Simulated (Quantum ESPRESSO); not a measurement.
# How phonons limit the conductivity of ZrC

ZrC, cubic, space group Fm3̄m (No. 225); a = 4.709 Å. Computed with PBE in Quantum ESPRESSO: phonons by linear response on 3 × 3 × 3 wavevectors and couplings interpolated to a 38 × 38 × 38 mesh.

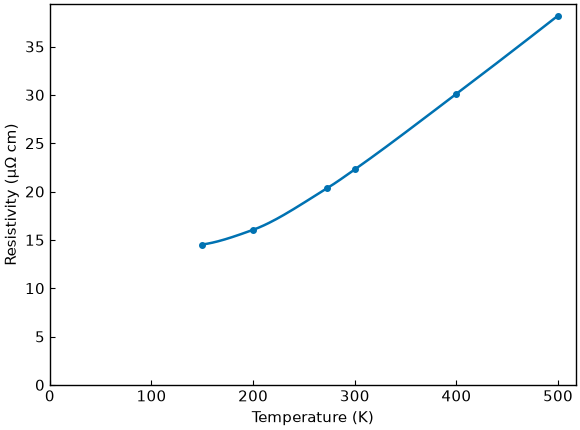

At 300 K scattering by phonons gives 22.3 μΩ cm. Above room temperature the resistivity rises as T to the power 1.05, almost in proportion to T. Impurities, defects and surfaces, which add to the resistivity of a real sample, are left out.

Wall times in the study that this comes from, which may hold more runs than are used here (PBE, ZrC, 2 atoms, k-mesh 9×9×9, cutoff 1115.7 eV), all on 8 MPI ranks of Arm Neoverse V1, shared host:

| program | run | q-mesh | fine q-mesh | dense mesh | wall time |
| --- | --- | --- | --- | --- | --- |
| Quantum ESPRESSO's pw.x | SCF | – | – | – | 7 s |
| Quantum ESPRESSO's ph.x | phonons by linear response | 3×3×3 | – | – | 7.6 min |
| Quantum ESPRESSO's epw.x | resistivity from the Boltzmann equation | 3×3×3 | 19×19×19 | 38×38×38 | 12 min |

Each time is that of one step. Some steps read the files of earlier runs, which need not all be listed here.

[This study's Quantum ESPRESSO runs used version 7.5.]
